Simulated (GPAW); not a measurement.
# Near-edge structure at the Al K edge of AlN (P6_3mc), part 2 of 4

Aim: the dependence of the Al K near-edge features of AlN (P6_3mc) on volume.

GPAW 26.7.0; X-ray absorption from dipole matrix elements to empty bands, plane-wave PAW PBE.

So far. Step 2 (Ground state of the crystal): The mesh shows a gap of 4.14 eV, so the hole is first treated in a charged cell, without the excited electron.

The database entry behind the starting cell differs from later determinations by our own check (inner coordinate u about 0.002 short), so it need not match the best structure at ambient conditions.

## 4. Spectrum with FCH, Al atom 1

The holes are 5.9 Å apart. In GPAW the data set carries the hole's charge, so charge=0 means a charged cell and charge=-1 a neutral one. The excited electron is left out and a uniform background balances the charge. After the field has converged, empty bands are computed with the density fixed and the dipole matrix elements are summed.

The absorber has 4 N at 1.89 Å (tetrahedral, site symmetry 3m).

xas.py

```python
import numpy as np
from ase import Atoms
from ase.parallel import parprint, paropen
from gpaw import GPAW, PW, FermiDirac, Mixer, MixerDif, setup_paths
from gpaw.test import gen
setup_paths.insert(0, '.')
gen('Al', name='fch1s', xcname='PBE', corehole=(1, 0, 1), write_xml=True)
from gpaw.mpi import world
world.barrier()

atoms = Atoms('Al8N8',
    cell=[[-1.5565, -2.69593708, -4.981],
     [1.5565, 2.69593708, -4.981],
     [6.226, 0, 0]],
    scaled_positions=[[0.58333333, 0.91666667, 0.16666667],
     [0.08333333, 0.41666667, 0.16666667],
     [0.58333333, 0.91666667, 0.66666667],
     [0.08333333, 0.41666667, 0.66666667],
     [0.66666667, 0.33333333, 0.83333333],
     [0.16666667, 0.83333333, 0.83333333],
     [0.66666667, 0.33333333, 0.33333333],
     [0.16666667, 0.83333333, 0.33333333],
     [0.39333333, 0.72666667, 0.16666667],
     [0.89333333, 0.22666667, 0.16666667],
     [0.39333333, 0.72666667, 0.66666667],
     [0.89333333, 0.22666667, 0.66666667],
     [0.47666667, 0.14333333, 0.83333333],
     [0.97666667, 0.64333333, 0.83333333],
     [0.47666667, 0.14333333, 0.33333333],
     [0.97666667, 0.64333333, 0.33333333]],
    pbc=True)
atoms.calc = calc = GPAW(legacy_gpaw=True, mode=PW(500, force_complex_dtype=True), xc='PBE', setups={0: 'fch1s'},
    kpts={'size': (4, 4, 4), 'gamma': True}, occupations=FermiDirac(0.02),
    charge=0, mixer=Mixer(0.1, 5, 50), maxiter=150,
    convergence={'density': 0.0001, 'eigenstates': 1e-6}, txt='scf.txt')
energy = atoms.get_potential_energy() + calc.get_reference_energy()
ef = calc.get_fermi_level()
out = dict(energy=energy, fermi=ef, forces=atoms.get_forces().tolist())
parprint(f'all-electron energy {energy:.4f} eV, Fermi level {ef:.4f} eV')
ev = np.array([[calc.get_eigenvalues(k, s) for k in range(len(calc.get_ibz_k_points()))] for s in range(calc.get_number_of_spins())])
out['homo'], out['lumo'], out['counts'] = ev[ev < ef].max(), ev[ev > ef].min(), sorted(set((ev < ef).sum((0, 2)).tolist()))
out['filled'] = (ev[:, 0] < ef).sum(1).tolist()

from ase.units import Ha
from gpaw.xas import dipole_matrix_elements
nb = int(calc.get_number_of_electrons() / 2) + 102
top, nb = nb, nb + 8 + nb // 12
nscf = calc.fixed_density(kpts={'size': (5, 5, 5), 'gamma': True}, nbands=nb,
    convergence={'bands': top, 'eigenstates': 5e-3}, maxiter=60, txt='nscf.txt')
cell = atoms.cell.array
ops = [cell.T @ U.T @ np.linalg.inv(cell.T) for U in nscf.wfs.kd.symmetry.op_scc]
filled = [32]  # bands filled in the ground state, by spin
E = np.arange(-6, 34, 0.1)
fwhm = np.interp(E, [4, 25], [0.9, 3.5])
Y, X, zero, highest = 0, 0, 1e9, 1e9
for spin in range(nscf.get_number_of_spins()):
    wfs = nscf.wfs
    mine = wfs.bd.get_slice()  # this rank's bands
    A = dipole_matrix_elements(wfs.setups[0])
    eps = np.zeros((wfs.kd.nibzkpts, nb))
    d = np.zeros((3, A.shape[1], wfs.kd.nibzkpts, nb), complex)
    for kpt in wfs.kpt_u:
        if kpt.s == spin and 0 in kpt.P_ani:
            eps[kpt.k, mine] = kpt.eps_n * Ha
            d[:, :, kpt.k, mine] = (kpt.weight * wfs.nspins / 2) ** 0.5 * np.inner(A, kpt.P_ani[0])
    world.sum(eps)
    world.sum(d)
    T = np.einsum('amkn,bmkn->abkn', d, d.conj()).real
    T = sum(np.einsum('ai,ijkn,bj->abkn', R, T, R) for R in ops) / len(ops)
    empty = np.ones_like(eps, bool) & (np.arange(nb) >= filled[spin])
    zero, highest = min(zero, eps[empty].min()), min(highest, eps[:, top - 1].min())
    lines = [(eps, T, empty)] if spin == 0 else lines + [(eps, T, empty)]
for eps, T, empty in lines:
    f = np.einsum('aakn->akn', T).reshape(3, -1)
    x = eps.ravel() - zero
    w = np.interp(x, E, fwhm) / 2.35482
    g = np.exp(-0.5 * ((E[:, None] - x) / w) ** 2) / (w * (2 * np.pi) ** 0.5)
    Y = Y + (f * empty.ravel()) @ g.T
    X = X + (f * ~empty.ravel()) @ g.T
out.update(E=E.round(2).tolist(), xas=Y.tolist(), xes=X.tolist(), zero=zero, valid=highest - zero, nk=len(eps), nb=nb)
for i in range(0, len(E), 10):
    parprint(f'{E[i]:7.2f}', *(f'{v:10.3e}' for v in Y[:, i]))
import json
with paropen('out.json', 'w') as f:
    json.dump(out, f)
```

The run is started by

```sh
OMP_NUM_THREADS=1 mpirun -n 4 gpaw python xas.py
```

Numbers of over 12 decimals in the logs are rounded to 6 here.

What it wrote:

```text
Input parameters:
  convergence: {density: 0.0001,
                eigenstates: 1e-06}
  kpts: {gamma: True,
         size: (4, 4, 4)}
  maxiter: 150
  mixer: {backend: pulay,
          beta: 0.1,
          method: separate,
          nmaxold: 5,
          weight: 50}
  mode: {ecut: 500.0,
         force_complex_dtype: True,
         name: pw}
  occupations: {fixmagmom: False,
                name: fermi-dirac,
                width: 0.02}
  setups: {0: fch1s}
  xc: PBE

Initialize ...

[... PAW data sets ...]

Reference energy: -63100.953946  # eV

Spin-paired calculation

[... convergence settings ...]
Symmetries present (total): 1
  [... symmetry matrices ...]

64 k-points: 4 x 4 x 4 Monkhorst-Pack grid + [1/8,1/8,1/8]
36 k-points in the irreducible part of the Brillouin zone
       k-points in crystal coordinates                weights
   0:     0.00000000    0.00000000    0.00000000          1/64
   1:     0.00000000    0.00000000    0.25000000          2/64
   2:     0.00000000    0.00000000    0.50000000          1/64
   3:     0.00000000    0.25000000   -0.25000000          2/64
   4:     0.00000000    0.25000000    0.00000000          2/64
   5:     0.00000000    0.25000000    0.25000000          2/64
   6:     0.00000000    0.25000000    0.50000000          2/64
   7:     0.00000000    0.50000000    0.00000000          1/64
   8:     0.00000000    0.50000000    0.25000000          2/64
   9:     0.00000000    0.50000000    0.50000000          1/64
          ...
  35:     0.50000000    0.50000000    0.50000000          1/64

Wave functions: Plane wave expansion
  Cutoff energy: 500.000 eV
  Number of coefficients (min, max): 4232, 4263
  Pulay-stress correction: 0.000000 eV/Ang^3 (de/decut=0.000000)
  Using FFTW library
  Wavefunction extrapolation:
    Improved wavefunction reuse through dual PAW basis

Occupation numbers: Fermi-Dirac:
  width: 0.0200  # eV

Eigensolver
   Davidson(niter=2)

Densities:
  Coarse grid: 32*32*35 grid
  Fine grid: 64*64*70 grid
  Total Charge: 1.000000

Density mixing:
  Method: separate
  Backend: pulay
  Linear mixing parameter: 0.1
  old densities: 5
  Width of damping distribution: 1.1
  Damping of long wavelength oscillations: 50

[... Hamiltonian set-up ...]
Number of atoms: 16
Number of atomic orbitals: 64
Number of bands in calculation: 43
Number of valence electrons: 64
Bands to converge: occupied

... initialized

Initializing position-dependent things.

Density initialized from atomic densities
Creating initial wave functions:
  43 bands from LCAO basis set

             Al     Al

            N      N
                 Al      Al
             N      N
            Al     Al
       N       N
             Al     Al

            N      N

Atomic positions and initial magnetic moments

Positions:
   0 Al     1.556500    0.898646   -7.471500    ( 0.0000,  0.0000,  0.0000)
   1 Al     1.556500    0.898646   -2.490500    ( 0.0000,  0.0000,  0.0000)
   2 Al     4.669500    0.898646   -7.471500    ( 0.0000,  0.0000,  0.0000)
   3 Al     4.669500    0.898646   -2.490500    ( 0.0000,  0.0000,  0.0000)
   4 Al     4.669500   -0.898646   -4.981000    ( 0.0000,  0.0000,  0.0000)
   5 Al     6.226000    1.797291   -4.981000    ( 0.0000,  0.0000,  0.0000)
   6 Al     1.556500   -0.898646   -4.981000    ( 0.0000,  0.0000,  0.0000)
[...]
13 N      4.669500   -0.898646   -8.069220    ( 0.0000,  0.0000,  0.0000)
  14 N      1.556500   -0.898646   -3.088220    ( 0.0000,  0.0000,  0.0000)
  15 N      1.556500   -0.898646   -8.069220    ( 0.0000,  0.0000,  0.0000)

Unit cell:
           periodic     x           y           z      points  spacing
  1. axis:    yes   -1.556500   -2.695937   -4.981000    32     0.1482
  2. axis:    yes    1.556500    2.695937   -4.981000    32     0.1482
  3. axis:    yes    6.226000    0.000000    0.000000    35     0.1541

  Lengths:   5.873766   5.873766   6.226000
  Angles:   74.633533 105.366467  64.008698

Effective grid spacing dv^(1/3) = 0.1671

iter:   1  -144.505215
iter:   2  -138.159302   -1.08  -0.58
iter:   3  -131.116365   -0.45  -0.68
iter:   4  -131.430315   -1.15  -1.07
iter:   5  -131.375322   -1.85  -1.38
iter:   6  -131.294217   -2.39  -1.91
iter:   7  -131.288273   -3.76  -2.28
iter:   8  -131.292975c  -3.27  -2.60
iter:   9  -131.288007c  -3.41  -2.45
iter:  10  -131.287782c  -5.14  -2.93
iter:  11  -131.287784c  -5.83  -3.32
iter:  12  -131.287776c  -5.67  -3.46
iter:  13  -131.287802c  -5.22  -3.51
iter:  14  -131.287759c  -5.99  -3.46
iter:  15  -131.287756c  -6.39c -3.88
iter:  16  -131.287756c  -7.11c -4.18c

Converged after 16 iterations.

Dipole moment: (2.449935, 5.322729, -14.187606) |e|*Ang

Energy contributions relative to reference atoms: (reference = -63100.953946)

Kinetic:        +75.629819
Potential:      -77.000045
External:        +0.000000
XC:            -129.273068
Entropy (-ST):   -0.000000
Local:           -0.644462
SIC:             +0.000000
--------------------------
Free energy:   -131.287756
Extrapolated:  -131.287756

Showing only first 2 kpts
 Kpt  Band  Eigenvalues  Occupancy
  0    30      6.20234    2.00000
  0    31      6.25327    2.00000
  0    32      9.90971    0.00000
  0    33     10.89728    0.00000

  1    30      6.17072    2.00000
  1    31      6.19042    2.00000
  1    32     10.69714    0.00000
[...]
Fermi level: 6.99113

Gap: 3.656 eV
Transition (v -> c):
  (s=0, k=0, n=31, [0.00, 0.00, 0.00]) -> (s=0, k=0, n=32, [0.00, 0.00, 0.00])
No difference between direct/indirect transitions

Forces in eV/Ang:
  0 Al   -0.07007    0.04029    0.08992
  1 Al   -0.78098    0.45072    0.64410
  2 Al    0.04281   -0.87139    0.41260
  3 Al    0.77599    0.39840    0.41261
  4 Al    0.07233   -0.04166   -1.02018
  5 Al   -0.65839    0.38025    0.06264
  6 Al   -0.07426   -0.81059   -0.71833
[...]
13 N     0.15397   -0.08816   -0.03510
 14 N    -1.76333   -0.87101    0.69402
 15 N    -0.12679    1.96352    0.69400
Scalar-relativistic atomic PBE calculation for Al (Aluminium, Z=13)
Core hole in 1s state (1s occupation: 1.0)
450 radial gridpoints.
|------------------------------------------------|
|------------------------------------------------|
[... the atom generator's iteration count ...]

Energy contributions:
-------------------------
Kinetic:     +184.765236
XC:           -14.896209
Potential:   -354.468924
-------------------------
Total:       -184.599897

state      eigenvalue         ekin         rmax
-----------------------------------------------
1s^1.0 :   -60.636300    82.700333        0.077
2s^2.0 :    -5.219564    12.417049        0.471
2p^6.0 :    -3.893803    12.090812        0.390
3s^2.0 :    -0.681863     1.698318        1.791
3p^1.0 :    -0.434383     1.289297        2.020
-----------------------------------------------
(units: Bohr and Hartree)

Generating PAW setup
Kinetic energy of the core from tauc = 180.397025
Cutoffs:
rc(s)=2.050
rc(p)=2.050
rc(d)=2.050
rc(vbar)=1.845
rc(comp)=2.050
rc(nct)=2.050

Kinetic energy of the core states: 180.079303
Charge: 1.0
Core electrons: 9.0
Valence electrons: 3.0
Pseudo-core charge: 0.164936
Shape function alpha=2.380
Pseudo-electron charge 3.417904
state    eigenvalue         norm
--------------------------------
3s(2) :    -0.681863     1.122160
*s    :     0.318137
3p(1) :    -0.434383     1.008647
*p    :     0.565617
*d    :     0.000000
--------------------------------

Diagonalizing with gridspacing h=0.050

state   all-electron     PAW
-------------------------------
3s:      -0.681863    -0.682021
3p:      -0.434383    -0.434559
*d:                   -0.135907
*f:                   -0.021975
-------------------------------
all-electron energy -63232.2417 eV, Fermi level 6.9911 eV
[...]
31.00  5.549e-06  5.594e-06  4.449e-06
  32.00  5.152e-06  5.179e-06  4.139e-06
  33.00  4.433e-06  4.441e-06  3.598e-06
```

It took 85 s on 4 MPI ranks of AMD EPYC 9B45 (Zen 5), shared host; peak memory 0.61 GiB; 5.7 min of CPU time.

The Al K spectrum, Al atom 1, full core hole (charged cell) (energy from the lowest empty level; intensity scaled to a mean of 1 over the first 20 eV; polarised curves are means over the symmetry-equivalent atoms):

```csv
E (eV),isotropic,ε ⊥ c,ε ∥ c
-2.0,0.00,0.00,0.00
-0.5,0.00,0.00,0.00
1.0,0.73,0.79,0.61
2.5,1.34,1.14,1.73
4.0,0.66,0.46,1.06
5.5,1.40,1.39,1.42
7.0,2.10,2.77,0.74
8.5,0.94,1.06,0.70
10.0,1.12,0.86,1.64
11.5,0.99,0.75,1.49
13.0,0.50,0.46,0.57
14.5,0.60,0.55,0.70
16.0,0.72,0.73,0.72
17.5,1.00,1.12,0.77
19.0,0.98,1.07,0.82
20.5,0.69,0.71,0.65
22.0,0.49,0.50,0.46
23.5,0.41,0.41,0.42
25.0,0.54,0.49,0.62
26.5,0.75,0.68,0.89
```

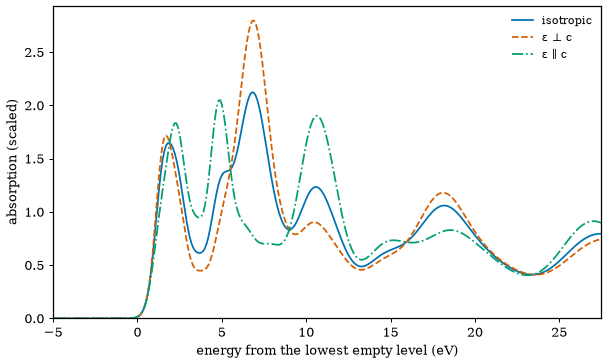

The Al K edge, Al atom 1, full core hole (charged cell): main maxima at 1.9, 6.8 and 10.6 eV.

Main maxima below 24 eV (height): 1.9 eV (1.65), 6.8 eV (2.12), 10.6 eV (1.24) and 18.2 eV (1.06). A K edge sees empty p states on the absorber.

The hole costs E(hole) − E(ground) = 1562.99 eV, and the lowest empty level of the hole cell on the spectrum's mesh lies at 9.91 eV, which puts the zero at 1572.90 eV. One term is added: -13.99 eV, since the hole is spin-paired here and a spin-polarised one costs that much less in the free atom (computed apart). The photon energy is then 1558.91 eV. The tabulated edge of the element is 1559 eV. The functional and the charged cell's background leave an error of a few eV in such absolute values.

## 5. Supercell without a hole, the energy reference

The cell changes for the next run, so it gets a reference energy of its own.

The cell differs from the one that the last finished run ended in (a 5.874 → 5.754 Å, b 5.874 → 5.754 Å, c 6.226 → 6.099 Å).

scf.py

```python
import numpy as np
from ase import Atoms
from ase.parallel import parprint, paropen
from gpaw import GPAW, PW, FermiDirac, Mixer, MixerDif, setup_paths
from gpaw.test import gen
setup_paths.insert(0, '.')
gen('Al', name='nch1s', xcname='PBE', corehole=(1, 0, 0), write_xml=True)
from gpaw.mpi import world
world.barrier()

atoms = Atoms('Al8N8',
    cell=[[-1.52472578, -2.64090252, -4.87931841],
     [1.52472578, 2.64090252, -4.87931841],
     [6.09890311, 0, 0]],
    scaled_positions=[[0.58333333, 0.91666667, 0.16666667],
     [0.08333333, 0.41666667, 0.16666667],
     [0.58333333, 0.91666667, 0.66666667],
     [0.08333333, 0.41666667, 0.66666667],
     [0.66666667, 0.33333333, 0.83333333],
     [0.16666667, 0.83333333, 0.83333333],
     [0.66666667, 0.33333333, 0.33333333],
     [0.16666667, 0.83333333, 0.33333333],
     [0.39333333, 0.72666667, 0.16666667],
     [0.89333333, 0.22666667, 0.16666667],
     [0.39333333, 0.72666667, 0.66666667],
     [0.89333333, 0.22666667, 0.66666667],
     [0.47666667, 0.14333333, 0.83333333],
     [0.97666667, 0.64333333, 0.83333333],
     [0.47666667, 0.14333333, 0.33333333],
     [0.97666667, 0.64333333, 0.33333333]],
    pbc=True)
atoms.calc = calc = GPAW(legacy_gpaw=True, mode=PW(500, force_complex_dtype=True), xc='PBE', setups={0: 'nch1s'},
    kpts={'size': (4, 4, 4), 'gamma': True}, occupations=FermiDirac(0.02),
    charge=0, mixer=Mixer(0.1, 5, 50), maxiter=150,
    convergence={'density': 0.0001, 'eigenstates': 1e-6}, txt='scf.txt')
energy = atoms.get_potential_energy() + calc.get_reference_energy()
ef = calc.get_fermi_level()
out = dict(energy=energy, fermi=ef, forces=atoms.get_forces().tolist())
parprint(f'all-electron energy {energy:.4f} eV, Fermi level {ef:.4f} eV')
ev = np.array([[calc.get_eigenvalues(k, s) for k in range(len(calc.get_ibz_k_points()))] for s in range(calc.get_number_of_spins())])
out['homo'], out['lumo'], out['counts'] = ev[ev < ef].max(), ev[ev > ef].min(), sorted(set((ev < ef).sum((0, 2)).tolist()))
out['filled'] = (ev[:, 0] < ef).sum(1).tolist()
import json
with paropen('out.json', 'w') as f:
    json.dump(out, f)
```

The run is started by

```sh
OMP_NUM_THREADS=1 mpirun -n 4 gpaw python scf.py
```

What it wrote:

```text
Input parameters:
  convergence: {density: 0.0001,
                eigenstates: 1e-06}
  kpts: {gamma: True,
         size: (4, 4, 4)}
  maxiter: 150
  mixer: {backend: pulay,
          beta: 0.1,
          method: separate,
          nmaxold: 5,
          weight: 50}
  mode: {ecut: 500.0,
         force_complex_dtype: True,
         name: pw}
  occupations: {fixmagmom: False,
                name: fermi-dirac,
[...]
--------------------------------
3s(2) :    -0.284901     1.047805
*s    :     0.715099
3p(1) :    -0.099662     0.998886
*p    :     0.900338
*d    :     0.000000
--------------------------------

Diagonalizing with gridspacing h=0.050

state   all-electron     PAW
-------------------------------
3s:      -0.284901    -0.284982
3p:      -0.099662    -0.099717
*d:                    0.026616
*f:                    0.063447
-------------------------------
all-electron energy -64794.4303 eV, Fermi level 7.5950 eV
[key lines of the parts left out:]
Converged after 12 iterations.
Dipole moment: (2.648430, 4.587180, -12.812055) |e|*Ang
Free energy:   -113.271896
Fermi level: 7.59502
```

Run time: 17 s. Hardware: 4 MPI ranks; peak memory 0.3 GiB.

Reference energy: -64794.430 eV with the cores included.

## 6. Spectrum with FCH, Al atom 1

Shorter bonds are expected to push antibonding states and scattering resonances up, and longer ones down; the cell is scaled to test that.

Changed against the first core-hole run: volume scale from 1 to 0.94.

xas.py, as its differences from that of step 4:

```diff
@@ -11,5 +11,5 @@
 atoms = Atoms('Al8N8',
-    cell=[[-1.5565, -2.69593708, -4.981],
-     [1.5565, 2.69593708, -4.981],
-     [6.226, 0, 0]],
+    cell=[[-1.52472578, -2.64090252, -4.87931841],
+     [1.52472578, 2.64090252, -4.87931841],
+     [6.09890311, 0, 0]],
     scaled_positions=[[0.58333333, 0.91666667, 0.16666667],
@@ -45,3 +45,3 @@
 from gpaw.xas import dipole_matrix_elements
-nb = int(calc.get_number_of_electrons() / 2) + 102
+nb = int(calc.get_number_of_electrons() / 2) + 96
 top, nb = nb, nb + 8 + nb // 12
```

The run is started by

```sh
OMP_NUM_THREADS=1 mpirun -n 4 gpaw python xas.py
```

What it wrote:

```text
Input parameters:
  convergence: {density: 0.0001,
                eigenstates: 1e-06}
  kpts: {gamma: True,
         size: (4, 4, 4)}
  maxiter: 150
  mixer: {backend: pulay,
          beta: 0.1,
          method: separate,
          nmaxold: 5,
          weight: 50}
  mode: {ecut: 500.0,
         force_complex_dtype: True,
         name: pw}
  occupations: {fixmagmom: False,
                name: fermi-dirac,
[...]
*p    :     0.565617
*d    :     0.000000
--------------------------------

Diagonalizing with gridspacing h=0.050

state   all-electron     PAW
-------------------------------
3s:      -0.681863    -0.682021
3p:      -0.434383    -0.434559
*d:                   -0.135907
*f:                   -0.021975
-------------------------------
all-electron energy -63232.3702 eV, Fermi level 7.6271 eV
[...]
32.00  5.203e-06  5.220e-06  4.198e-06
  33.00  4.369e-06  4.352e-06  3.519e-06
[key lines of the parts left out:]
Converged after 16 iterations.
Dipole moment: (2.301519, 5.108506, -13.757930) |e|*Ang
Free energy:   -131.416250
Fermi level: 7.62708
```

Elapsed: 78 s, on 4 MPI ranks; peak memory 0.57 GiB.

```csv
E (eV),first run,this run
-2.0,0.00,0.00
-1.0,0.00,0.00
0.0,0.02,0.06
1.0,0.73,1.18
2.0,1.63,1.43
3.0,0.84,0.58
4.0,0.66,0.67
5.0,1.34,1.31
6.0,1.63,1.57
7.0,2.10,2.05
8.0,1.27,1.32
9.0,0.83,0.85
10.0,1.12,1.08
11.0,1.18,1.24
12.0,0.78,0.92
13.0,0.50,0.56
14.0,0.55,0.52
15.0,0.64,0.61
16.0,0.72,0.66
17.0,0.91,0.79
18.0,1.06,1.00
19.0,0.98,1.07
20.0,0.78,0.94
21.0,0.61,0.74
22.0,0.49,0.58
23.0,0.42,0.47
24.0,0.43,0.42
25.0,0.54,0.46
26.0,0.69,0.60
27.0,0.79,0.75
```

The scaled spectrum changes by 13 % r.m.s. The highest intensity below 16 eV goes from 6.8 eV (2.12) to 6.9 eV (2.07).

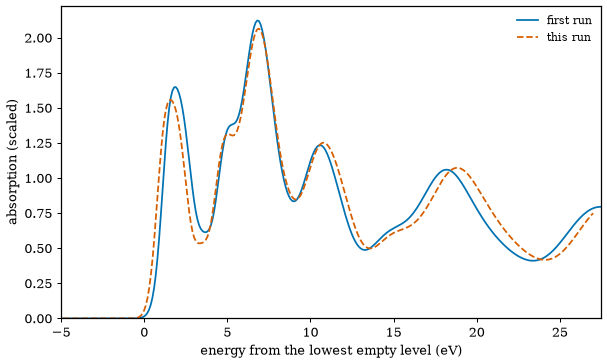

The effect of the change (volume scale from 1 to 0.94).

The photon energy of the zero moves by +0.21 eV.

(Continued in part 3 of 4.)

[Banner, clock and machine lines of the logs are left out without a mark of their own.]

[Logs are printed without paths, hosts, clocks, repeated set-up lines and the standing remarks that a program may print on its own settings, such as how far it seeks lower states.]

[Hosts, paths, dates, database ids (printed as entryN), source tags and the programs' standing remarks are cut or masked in the printed files.]

[Lists of maxima count a maximum above −3 eV only where it reaches 4 % of the highest in the window and stands out from its surroundings by 2 % of it (1.5 % where it reaches 55 %); shoulders and weaker maxima are passed over, and of the rest the first, up to two pre-edge ones and the few strongest are named.]
